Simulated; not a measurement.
# SiH4 (singlet): inputs that go wrong at distance Si1–H5 = 2.694 Å

2 inputs are run for SiH4 (singlet) as typed; the log has to tell whether the result can be used and what must change.

The runs use an electronic-structure code, Gaussian basis; the settings change from run to run.

22 further runs of the same task are left out: 18 that didn't finish, 4 set aside as unsound or not needed.

## (1) The system

The geometry derives from a PBE0/def2-TZVP stationary point (not a proven minimum). One bond is set to the value named and the two fragments are kept rigid.

5 atoms, charge 0, spin multiplicity 1.

Atoms are counted from 1 here; the program's logs count them from 0.

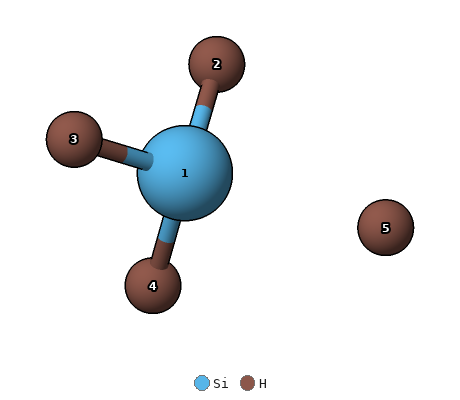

The structure; silicon blue, hydrogen brown; atoms are numbered from 1 in the order of the file.

Coordinates:

```mol
H4Si
  3D, bonds by distance, orders not assigned

  5  3  0  0  0  0  0  0  0  0999 V2000
   -0.0219    0.0220    0.0218 Si  0  0
    0.8339    0.8807    0.8786 H   0  0
   -0.8815   -0.8324    0.8793 H   0  0
   -0.8767    0.8775   -0.8393 H   0  0
    1.5358   -1.5383   -1.5263 H   0  0
  1  2  8  0
  1  3  8  0
  1  4  8  0
M  END
```

## (2) Try 1

File in.yaml:

```yaml
crystal:
  periodic: [false, false, false]
  atoms:
    - {symbol: Si, position_ang: [-0.021946, 0.021982, 0.021810]}
    - {symbol: H, position_ang: [0.833904, 0.880727, 0.878641]}
    - {symbol: H, position_ang: [-0.881497, -0.832441, 0.879256]}
    - {symbol: H, position_ang: [-0.876676, 0.877517, -0.839339]}
    - {symbol: H, position_ang: [1.535774, -1.538323, -1.526284]}
basis:
  gaussian: {orbitals: 6-31G}
magnetization: {spin_polarized: true, initial_magnetization: 1}
hamiltonian: {xc: {name: B3LYP}}
correlation: {method: ccsdt_q, electrons: valence}
```

Run with:

```
> dft run in.yaml --threads 1 --pin off --events-out ev --progress --plain --max-ram 2393MiB
```

Output:

```text
Error: a molecule whose nuclei and cores have a total charge of 18 cannot have a net charge of 0 together with 1 unpaired electrons
```

It took 0.03 s on 1 thread of Arm Neoverse V1, shared host.

**Diagnosis.** The run was refused. The number of unpaired electrons doesn't fit the electron count. To mend it, make charge and initial_magnetization agree.

## (3) Try 2

File in.yaml:

```yaml
crystal:
  periodic: [false, false, false]
  atoms:
    - {symbol: Si, position_ang: [-0.021946, 0.021982, 0.021810]}
    - {symbol: H, position_ang: [0.833904, 0.880727, 0.878641]}
    - {symbol: H, position_ang: [-0.881497, -0.832441, 0.879256]}
    - {symbol: H, position_ang: [-0.876676, 0.877517, -0.839339]}
    - {symbol: H, position_ang: [1.535774, -1.538323, -1.526284]}
basis:
  gaussian: {orbitals: def2-TZVPP}
magnetization: {spin_polarized: false}
correlation: {method: ccsdtq, electrons: all}
accuracy: high
output: {forces: true}
```

The command is unchanged.

Output:

```text
Functional definition: HF
  name "HF"
  cite "Fock, Z. Phys. 61, 126 (1930) doi:10.1007/BF01340294"
  parent pbe
  exchange = exact_x
  correlation = 0
1592 factors; integrals over basis functions are off by at most 3.4e-9 eV
mean field evaluation 1: about -7921.0216 eV, gradient 1.1e1 eV
mean field evaluation 2: about -7921.0211 eV, gradient 1.1e1 eV
mean field evaluation 4: about -7921.6987 eV, gradient 1.0e0 eV
mean field evaluation 8: about -7921.7021 eV, gradient 7.3e-4 eV
mean field evaluation 16: about -7921.7031 eV, gradient 1.5e-1 eV
mean field evaluation 32: about -7913.3082 eV, gradient 1.8e1 eV
mean field -7921.70206860 eV, -291.1171814987 hartree, gradient 9.2e-8 eV, S^2 0.000000; 1 other end points of the search recorded, 0 dependent functions left out; unrestricted orbitals would lower it
reference -7921.70206860 eV, -291.1171814987 hartree; 9, 9 occupied and 89, 89 virtual orbitals, 1592 factors
Error: the run needs more than the 2.33 GiB of memory given, because the steps of its equations don't fit beside its arrays
refused for memory
```

Run time: 7 s. Hardware: 1 thread of Arm Neoverse V1, shared host; peak memory 0.77 GiB.

**Diagnosis.** The run was refused for memory. The method is too large for the memory allowed. Cure: freeze cores, shrink the basis or take a lower level.

## (4) Summary

| try | level | ended | cause | time |
| --- | --- | --- | --- | --- |
| 1 | CCSDT(Q)/6-31G | refused | the number of unpaired electrons doesn't fit the electron count | 0.03 s |
| 2 | CCSDTQ on RHF/def2-TZVPP | out of memory | the method is too large for the memory allowed | 7 s |

1 refused, 1 out of memory.
